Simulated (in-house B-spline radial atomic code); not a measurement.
# Nb⁶⁺: ionisation energy by several methods

Wanted: one ionisation energy, Nb⁶⁺ to configuration [Ar] 3d10 4s2 4p4, up the ladder of functionals.

Program: in-house B-spline radial atomic code version 1. Level of theory: non-relativistic, several functionals, spin-polarised, exact exchange averaged over the configuration; spherical all-electron atom at the radial basis limit. These are calculated values, not measurements, unless marked.

**Measured values to compare with.**

From NIST Atomic Spectra Database: ionisation energy of Nb⁶⁺ 119.1 ± 0.4 eV.

The results are compared with them further down.

## Step 1: The atom as given

* element: niobium (Z = 41)
* charge: +6
* electrons: 35
* configuration: [Ar] 3d10 4s2 4p5
* nucleus: point

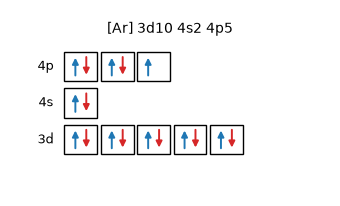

Outer shells as boxes.

Where spins are not typed, each open shell is filled with up spins first.

## Step 2: CAM-B3LYP, a range-separated hybrid

Settings of the run:

```ini
Z = 41
electrons = 35.0
configuration = [Ar] 3d10 4s2 4p5
hamiltonian = nr
method = camb3lyp
spin_polarised = True
exact_exchange = averaged over the configuration
```

On the command line:

```
> python run_scf.py task.json out
```

task.json lists these runs, among others, and the program works through them in turn.

The program writes no log. Results of the run, from its result record (rounded, main fields):

```text
status: converged
scf [iteration, energy, orbital gradient]:
  - [1, -3741.51041422, 0.513]
  - [2, -3745.55368884, 0.349]
  - [3, -3746.92148891, 0.072]
  - [4, -3746.99182102, 0.0151]
  - [5, -3746.99482855, 0.00936]
  - [6, -3746.99586806, 0.000373]
  - [7, -3746.99587002, 4.54e-05]
  - [8, -3746.99587004, 2.7e-06]
  - [9, -3746.99587004, 2.04e-07]
energy [hartree]: {"total": -3746.99587004, "kinetic": 3745.35511507, "nuclear": -8813.07879988, "coulomb": 1435.14646722, "exact_exchange": -24.2026870525, "xc": -90.2159653972}
orbitals [hartree, bohr; first row names the columns]:
  - ["name", "occ", "eps", "<r>", "<r^2>", "<1/r>", "r_max", "density_at_nucleus", "spin_orbit_zeta"]
  - ["1s up", 1.0, -680.15784, 0.0372, 0.0018521, 40.487, 0.024601, 21408.0, "-"]
  - ["1s down", 1.0, -680.15006, 0.0372, 0.0018521, 40.487, 0.0246, 21408.0, "-"]
  - ["2s up", 1.0, -96.961821, 0.16284, 0.031179, 9.1119, 0.1376, 2159.8, "-"]
  - ["2s down", 1.0, -96.957111, 0.16283, 0.031177, 9.112, 0.13761, 2159.8, "-"]
  - ["2p up", 3.0, -89.319941, 0.13974, 0.023805, 9.0989, 0.10837, "-", 2.2096]
  - ["2p down", 3.0, -89.311942, 0.13975, 0.023806, 9.0986, 0.10838, "-", 2.2093]
  - ["3s up", 1.0, -19.028185, 0.45387, 0.2358, 3.1454, 0.40574, 377.73, "-"]
  - ["3s down", 1.0, -19.018045, 0.45381, 0.23569, 3.1453, 0.4058, 377.61, "-"]
  - ["3p up", 3.0, -16.111481, 0.44967, 0.23514, 3.0507, 0.3935, "-", 0.35673]
  - ["3p down", 3.0, -16.098988, 0.44977, 0.23523, 3.0497, 0.39363, "-", 0.35641]
  - ["3d up", 5.0, -10.783212, 0.43042, 0.22281, 2.8637, 0.33387, "-", 0.042254]
  - ["3d down", 5.0, -10.77312, 0.43013, 0.22241, 2.8647, 0.33388, "-", 0.042283]
  - ["4s up", 1.0, -5.1564917, 1.1288, 1.4333, 1.1979, 1.0326, 67.827, "-"]
  - ["4s down", 1.0, -5.0806, 1.1295, 1.4362, 1.1979, 1.0316, 67.886, "-"]
  - ["4p up", 3.0, -4.2556661, 1.2072, 1.6492, 1.1069, 1.0909, "-", 0.057619]
  - ["4p down", 2.0, -4.2031583, 1.2097, 1.6576, 1.106, 1.0909, "-", 0.057675]
sum_r [bohr^k]: {"-1": 214.9531, "1": 17.4465, "2": 15.44985}
density_at_nucleus [bohr^-3]: 48026.06
spin_density_at_nucleus [bohr^-3]: -0.196205
mass_velocity [hartree]: -225.4651
darwin [hartree]: 164.7067
radius_at_0.001 [bohr]: 2.638
radius_enclosing_fraction [bohr]: {"0.5": 0.3755, "0.9": 1.166, "0.99": 1.921}
slater [hartree]:
  F0(4s up,4s up): 0.79566
  F0(4s up,4s down): 0.7954
  F0(4s up,4p up): 0.76847
  G1(4s up,4p up): 0.52817
  F0(4s up,4p down): 0.76764
  F0(4s down,4s down): 0.79513
  F0(4s down,4p up): 0.76823
  F0(4s down,4p down): 0.7674
  G1(4s down,4p down): 0.52682
  F0(4p up,4p up): 0.74432
  F2(4p up,4p up): 0.39635
  F0(4p up,4p down): 0.74356
  F2(4p up,4p down): 0.39559
  F0(4p down,4p down): 0.7428
  F2(4p down,4p down): 0.39484
ionisation_energy [hartree]: 4.3801022
```

Wall time 0.55 s (1 thread, shared host).

The run also solves the next ion with the same method; the record keeps the difference, ionisation_energy. radius_at_0.001 is where the density falls to 0.001 electrons per bohr³.

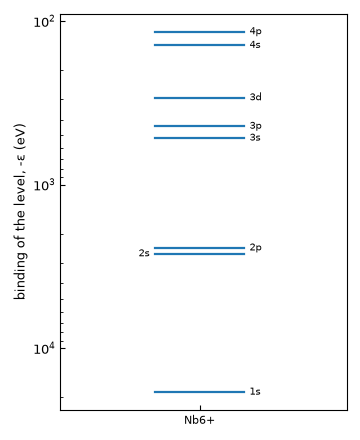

Orbital energies of this run on a logarithmic scale (up spins).

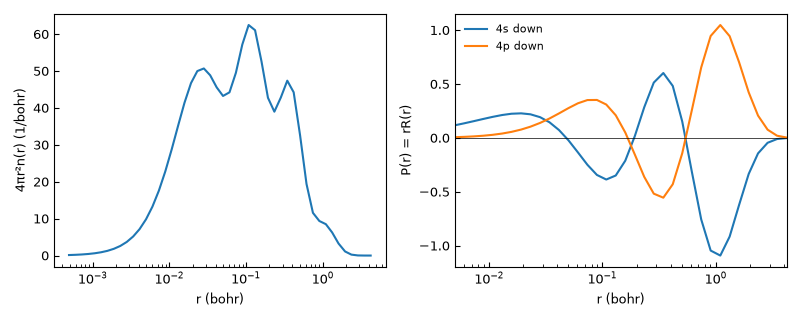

Radial density (left) and the radial functions of 4s down, 4p down (right).

Clear maxima of the radial density (full grid of the record): 0.028, 0.11, 0.34 bohr.

## Step 3: HSE06, a range-separated hybrid

Settings: those of step 2 with these lines changed.

```diff
@@ -4,3 +4,3 @@
 hamiltonian = nr
-method = camb3lyp
+method = hse06
 spin_polarised = True
```

Main fields:

```text
status: converged
iterations: 9
energy [hartree]: {"total": -3746.44768982, "kinetic": 3744.79706321, "nuclear": -8812.41603111, "coulomb": 1435.11238832, "exact_exchange": -27.5388987022, "xc": -86.4022115336}
orbitals [hartree, bohr; first row names the columns]:
  - ["name", "occ", "eps", "<r>"]
  - ["1s up", 1.0, -680.59624, 0.037198]
  - ["1s down", 1.0, -680.58831, 0.037197]
  - ["2s up", 1.0, -97.093435, 0.16279]
  - ["2s down", 1.0, -97.08874, 0.16279]
  - ["2p up", 3.0, -89.394329, 0.13976]
  - ["2p down", 3.0, -89.385964, 0.13976]
  - ["3s up", 1.0, -19.053952, 0.45334]
  - ["3s down", 1.0, -19.043549, 0.45331]
  - ["3p up", 3.0, -16.110655, 0.44931]
  - ["3p down", 3.0, -16.097444, 0.44949]
  - ["3d up", 5.0, -10.743516, 0.43034]
  - ["3d down", 5.0, -10.73359, 0.43009]
  - ["4s up", 1.0, -5.0914487, 1.1287]
  - ["4s down", 1.0, -5.0107226, 1.1296]
  - ["4p up", 3.0, -4.1863234, 1.2071]
  - ["4p down", 2.0, -4.1301331, 1.2094]
sum_r [bohr^k]: {"-1": 214.937, "1": 17.44208, "2": 15.42919}
ionisation_energy [hartree]: 4.37729448
```

Wall time 0.53 s (1 thread, shared host).

## Step 4: B3LYP, a global hybrid

Settings: those of step 3 with these lines changed.

```diff
@@ -4,3 +4,3 @@
 hamiltonian = nr
-method = hse06
+method = b3lyp
 spin_polarised = True
```

Main fields:

```text
status: converged
iterations: 9
energy [hartree]: {"total": -3746.85017449, "kinetic": 3744.99080523, "nuclear": -8812.73388827, "coulomb": 1435.23751369, "exact_exchange": -22.4509141671, "xc": -91.8936909702}
orbitals [hartree, bohr; first row names the columns]:
  - ["name", "occ", "eps", "<r>"]
  - ["1s up", 1.0, -680.10105, 0.037203]
  - ["1s down", 1.0, -680.09317, 0.037202]
  - ["2s up", 1.0, -96.910094, 0.16285]
  - ["2s down", 1.0, -96.905291, 0.16284]
  - ["2p up", 3.0, -89.266625, 0.13975]
  - ["2p down", 3.0, -89.258525, 0.13975]
  - ["3s up", 1.0, -18.961396, 0.45385]
  - ["3s down", 1.0, -18.951302, 0.45379]
  - ["3p up", 3.0, -16.043064, 0.44965]
  - ["3p down", 3.0, -16.030524, 0.44975]
  - ["3d up", 5.0, -10.711446, 0.4304]
  - ["3d down", 5.0, -10.701446, 0.43012]
  - ["4s up", 1.0, -5.0772751, 1.128]
  - ["4s down", 1.0, -5.0043131, 1.129]
  - ["4p up", 3.0, -4.1840171, 1.207]
  - ["4p down", 2.0, -4.1311389, 1.2095]
sum_r [bohr^k]: {"-1": 214.9447, "1": 17.44396, "2": 15.44106}
ionisation_energy [hartree]: 4.38118858
```

Wall time 0.31 s (1 thread, shared host).

## Step 5: PBE0, a global hybrid

Settings: those of step 4 with these lines changed.

```diff
@@ -4,3 +4,3 @@
 hamiltonian = nr
-method = b3lyp
+method = pbe0
 spin_polarised = True
```

Main fields:

```text
status: converged
iterations: 9
energy [hartree]: {"total": -3746.49243227, "kinetic": 3744.83907045, "nuclear": -8812.58744296, "coulomb": 1435.23087251, "exact_exchange": -28.0664671102, "xc": -85.9084651563}
orbitals [hartree, bohr; first row names the columns]:
  - ["name", "occ", "eps", "<r>"]
  - ["1s up", 1.0, -680.60439, 0.0372]
  - ["1s down", 1.0, -680.59629, 0.0372]
  - ["2s up", 1.0, -97.111252, 0.16281]
  - ["2s down", 1.0, -97.106397, 0.16281]
  - ["2p up", 3.0, -89.422193, 0.13976]
  - ["2p down", 3.0, -89.413707, 0.13976]
  - ["3s up", 1.0, -19.066074, 0.45343]
  - ["3s down", 1.0, -19.05555, 0.45337]
  - ["3p up", 3.0, -16.126743, 0.44934]
  - ["3p down", 3.0, -16.113363, 0.44948]
  - ["3d up", 5.0, -10.763176, 0.43027]
  - ["3d down", 5.0, -10.753009, 0.42998]
  - ["4s up", 1.0, -5.1087448, 1.1285]
  - ["4s down", 1.0, -5.0276798, 1.1297]
  - ["4p up", 3.0, -4.2038421, 1.2066]
  - ["4p down", 2.0, -4.1476649, 1.2091]
sum_r [bohr^k]: {"-1": 214.9412, "1": 17.4393, "2": 15.42244}
ionisation_energy [hartree]: 4.37881535
```

Run time: 0.38 s. Hardware: 1 thread, shared host.

## Step 6: B97-1, a global hybrid

Settings: those of step 5 with these lines changed.

```diff
@@ -4,3 +4,3 @@
 hamiltonian = nr
-method = pbe0
+method = b97_1
 spin_polarised = True
```

Main fields:

```text
status: converged
iterations: 9
energy [hartree]: {"total": -3746.66616895, "kinetic": 3744.81888682, "nuclear": -8812.67684475, "coulomb": 1435.35597983, "exact_exchange": -23.5753599475, "xc": -90.588830897}
orbitals [hartree, bohr; first row names the columns]:
  - ["name", "occ", "eps", "<r>"]
  - ["1s up", 1.0, -680.13215, 0.037201]
  - ["1s down", 1.0, -680.12442, 0.037201]
  - ["2s up", 1.0, -96.95551, 0.16285]
  - ["2s down", 1.0, -96.950247, 0.16284]
  - ["2p up", 3.0, -89.285974, 0.13978]
  - ["2p down", 3.0, -89.277306, 0.13978]
  - ["3s up", 1.0, -18.97832, 0.45371]
  - ["3s down", 1.0, -18.96974, 0.45365]
  - ["3p up", 3.0, -16.054028, 0.44953]
  - ["3p down", 3.0, -16.042707, 0.44963]
  - ["3d up", 5.0, -10.721652, 0.43016]
  - ["3d down", 5.0, -10.712433, 0.42986]
  - ["4s up", 1.0, -5.0835457, 1.1279]
  - ["4s down", 1.0, -5.0064486, 1.1301]
  - ["4p up", 3.0, -4.1875455, 1.2055]
  - ["4p down", 2.0, -4.132807, 1.2097]
sum_r [bohr^k]: {"-1": 214.9433, "1": 17.4377, "2": 15.41908}
ionisation_energy [hartree]: 4.37731691
```

Wall time 0.25 s (1 thread, shared host).

## Step 7: All methods side by side

| method | rung | total energy (hartree) | ΔSCF (eV) | −ε highest (eV) | ΔSCF less tabulated (eV) |
| --- | --- | --- | --- | --- | --- |
| B3LYP | global hybrid | -3746.8502 | 119.22 | 112.41 (4p down) | +0.12 |
| PBE0 | global hybrid | -3746.4924 | 119.15 | 112.86 (4p down) | +0.05 |
| B97-1 | global hybrid | -3746.6662 | 119.11 | 112.46 (4p down) | +0.01 |
| CAM-B3LYP | range-separated hybrid | -3746.9959 | 119.19 | 114.37 (4p down) | +0.09 |
| HSE06 | range-separated hybrid | -3746.4477 | 119.11 | 112.39 (4p down) | +0.01 |

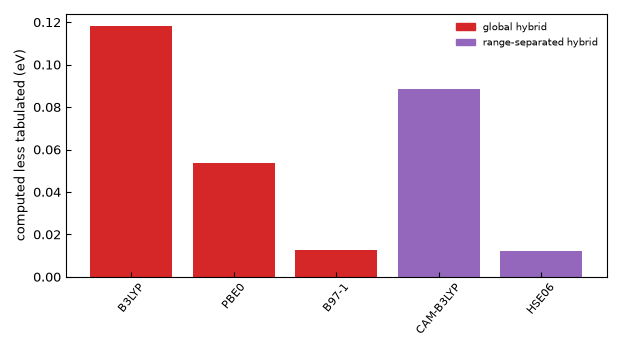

Error of each method against the tabulated value; one colour a rung.

What this shows: Tables give 119.1 ± 0.4 eV (measured; NIST Atomic Spectra Database) for the ionisation energy. HSE06 misses by +0.01 eV, the least, and B3LYP by +0.12 eV (0.099 %), the most. The table's own uncertainty is as large as these misses, so the order means little. These runs lack relativity altogether, which can outweigh the gaps between the methods, so the nearest may be so by luck. These runs leave out relativity, which matters at this nuclear charge. Open shells are averaged (over orientations, and over spins where the run is restricted), while tables refer to the lowest levels.

Cost against accuracy (CPU time on one thread of a shared host; * marks runs that also wrote radial tables):

| method | CPU time | miss (eV) |
| --- | --- | --- |
| B97-1 | 0.25 s | +0.01 |
| B3LYP* | 0.31 s | +0.12 |
| PBE0 | 0.38 s | +0.05 |
| HSE06* | 0.52 s | +0.01 |
| CAM-B3LYP* | 0.55 s | +0.09 |
